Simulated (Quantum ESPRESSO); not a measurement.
# Infrared lines of MgO

Periclase (MgO) in the cubic space group Fm3̄m, a = 4.160 Å. The modes were computed with LDA in Quantum ESPRESSO (a plane-wave cutoff of 1143 eV and 10 × 10 × 10 k-points), at the computed lattice constants. Each line is drawn with a width of 10 cm⁻¹, chosen for the plot; the lines are those of transverse modes, and the longitudinal ones of polar modes lie higher.

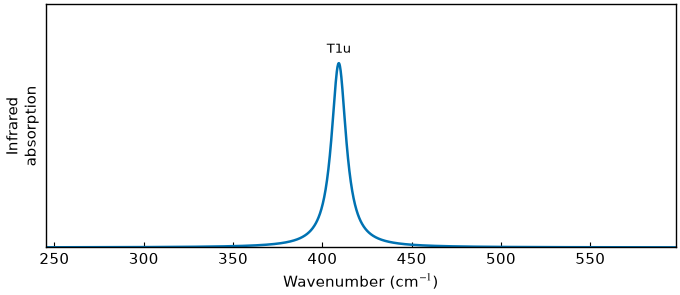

With two atoms in the primitive cell there are 3 optical modes. The two transverse ones lie at 409.2 cm⁻¹; the longitudinal one is lifted by its electric field.

Measured cost of this study's runs, whether or not they are used above (LDA, MgO, 2 atoms, k-mesh 10×10×10, cutoff 84 Ry), on shared hosts:

| program | run | q-mesh | hardware | wall time |
| --- | --- | --- | --- | --- |
| Quantum ESPRESSO's pw.x | SCF | – | 4 MPI ranks of Intel Xeon at 2.60GHz (Ice Lake) | 4.1 s |
| Quantum ESPRESSO's ph.x | phonons by linear response | 2×2×2 | 4 MPI ranks of Intel Xeon at 2.60GHz (Ice Lake) | 3.3 min |
| Quantum ESPRESSO's dynmat.x | zone-centre modes, IR and Raman | – | 1 thread of Intel Xeon at 2.60GHz (Ice Lake) | 0.6 s |

Each time is that of one step. Some steps read the files of earlier runs, which need not all be listed here.

[This study's Quantum ESPRESSO runs used version 7.5.]
